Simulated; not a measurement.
# HfO2: the cost of one run

Computed with an electronic-structure code (DFT r2SCAN, scalar-relativistic, plane waves, PAW, unless a step's input says otherwise).

3 further runs of the same task are left out: 3 set aside as unsound or not needed.

### 1 The starting structure

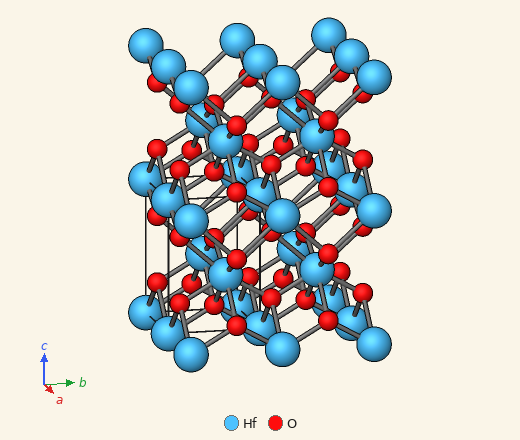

Start, viewed slightly off an axis; hafnium blue, oxygen red. 2×2×2 cells are drawn. Atoms on the faces are drawn again on the opposite ones.

Coordinates:

```xyz
6
Lattice="3.5768 0.0000 0.0000 0.0000 3.5768 0.0000 0.0000 0.0000 5.2027" Properties=species:S:1:pos:R:3 pbc="T T T"
Hf    1.7884    1.7884    2.6013
Hf    0.0000    0.0000    0.0000
O     0.0000    1.7884    3.6219
O     1.7884    0.0000    4.1821
O     1.7884    0.0000    1.5808
O     0.0000    1.7884    1.0206
```

It goes back to an entry of the Materials Project, which need not be the stable form.

This cell was relaxed beforehand with the same method: volume 11.09 Å³/atom, gap on the mesh 5.26 eV.

The other end member, SnO2, comes from an earlier run at this level (6 atoms, E(σ→0) -14351.3525 eV, gap 1.70 eV on its own mesh).

### 2 The supercell

All compositions use one supercell of 12 atoms, with rows 1 -1 0; 1 1 0; 0 0 1 in vectors of the cell above. It holds 4 Hf sites. Each start interpolates cell and positions linearly between the end members.

### 3 End member HfO2 in the supercell

File input.yaml:

```yaml
crystal:
  lattice:
    - [3.5768243321, -3.5768243321, 0.0]
    - [3.5768243321, 3.5768243321, 0.0]
    - [0.0, 0.0, 5.2026739521]
  atoms:
    - { symbol: Hf, position: [0.0, 0.5, 0.5] }
    - { symbol: Hf, position: [0.5, 0.0, 0.5] }
    - { symbol: Hf, position: [0.0, 0.0, 0.0] }
    - { symbol: Hf, position: [0.5, 0.5, 0.0] }
    - { symbol: O, position: [0.75, 0.25, 0.6961635346] }
    - { symbol: O, position: [0.25, 0.75, 0.6961635346] }
    - { symbol: O, position: [0.75, 0.75, 0.8038364654] }
    - { symbol: O, position: [0.25, 0.25, 0.8038364654] }
    - { symbol: O, position: [0.25, 0.25, 0.3038364654] }
    - { symbol: O, position: [0.75, 0.75, 0.3038364654] }
    - { symbol: O, position: [0.25, 0.75, 0.1961635346] }
    - { symbol: O, position: [0.75, 0.25, 0.1961635346] }
basis:
  ecutwfc: 500
kpoints:
  mp_grid: { grid: [6, 6, 6] }
hamiltonian:
  xc: r2scan
scf:
  occupations: { method: gaussian, width: 0.02 }
output:
  forces: true
  stress: true
  eigenvalues: true
relax:
  adjacent_minimum: "off"
  f_tol: 0.015
  max_steps: 60
  cell: { stress_tol: 0.15 }
```

Command:

```sh
$ dft run input.yaml --threads 2 --pin off --max-ram 5120MiB --backend cpu --events-out ev --progress --plain --runs-dir out
```

**Question.** How long does this run take on 2 threads of Intel Xeon Platinum 8124M at 3.00GHz (Skylake/Cascade Lake), shared host, and how much memory does it need?

About 48 s, with a peak of 1 GiB.
